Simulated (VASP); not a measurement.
# Where the states of B₄C lie

B₄C in the trigonal space group R3̄m; a = 5.634 Å and c = 12.079 Å. An r²SCAN calculation by VASP (6 × 6 × 6 k-points). The cell was relaxed with r²SCAN. Zero is the top of the valence band.

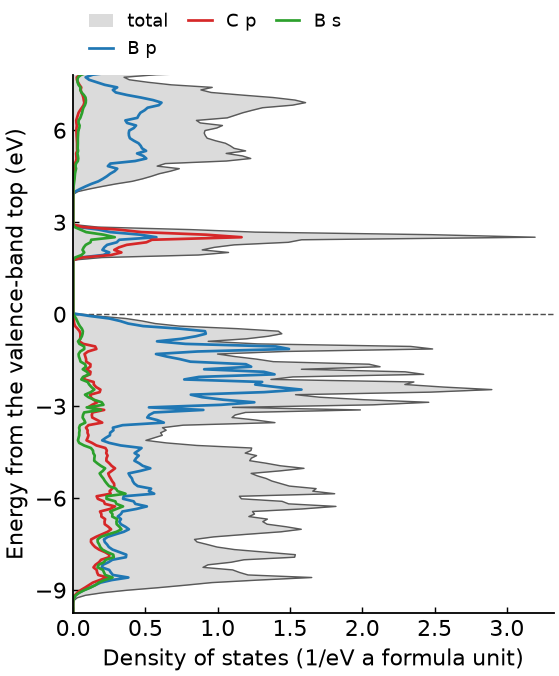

Between 0 and 1.82 eV the mesh has no states: that is the gap. From about −9.2 eV up to zero the filled states follow one another without a break and hold 12 electrons a formula unit; taken together they are mainly B p (about 40 %). The run's other 4 electrons a formula unit lie deeper. In the first eV above the gap the states are a mix of C p (35 %) and B p (20 %). Gaps from r²SCAN tend to fall short of measured ones. The curves by orbital and the shares of the total count only what lies inside spheres round the atoms; the rest lies between them.

Cost of the run (VASP, SCF and DOS, r2SCAN, B4C, 15 atoms, k-mesh 6×6×6, cutoff 520 eV): 4.3 min of wall time on 8 MPI ranks of AMD EPYC 7R43 (Zen 3), shared host.
